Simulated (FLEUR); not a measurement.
# Magnetism of Co against volume

Cobalt (Co), hexagonal, space group P6₃/mmc (No. 194), a = 2.507 Å and c = 4.070 Å. Two magnetic states were followed over a range of volumes, computed with LDA in FLEUR (14 × 14 × 8 k-points); the cell was scaled and nothing relaxed.

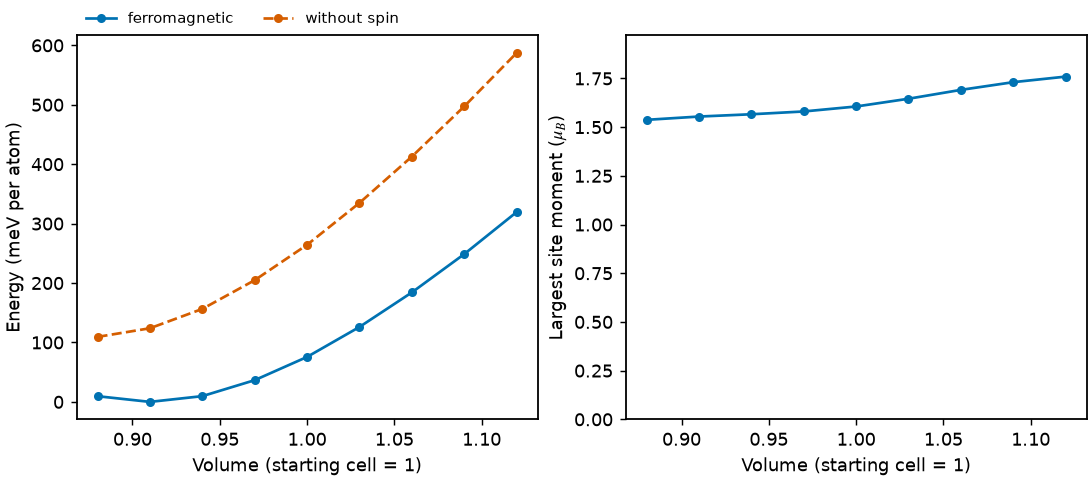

Of the states tried, the ferromagnetic one is lowest at every volume. In the ferromagnetic state the largest moment grows from 1.54 to 1.76 μB as the cell expands from 0.88 to 1.12. In experiment too, the crystal is a ferromagnet.

Wall times in the study that this comes from, which may hold more runs than are used here (FLEUR, Co, 2 atoms, k-mesh 14×14×8), all on 4 MPI ranks of Intel Xeon Platinum 8488C (Sapphire Rapids), shared host:

| run | level | runs | wall time |
| --- | --- | --- | --- |
| SCF | LDA, LAPW, spin-polarised | 17 | 10 to 56 s each |
| SCF (not converged) | LDA, LAPW, spin-polarised | 1 | 86 s |
| SCF | LDA, LAPW | 9 | 5.4 to 6 s each |
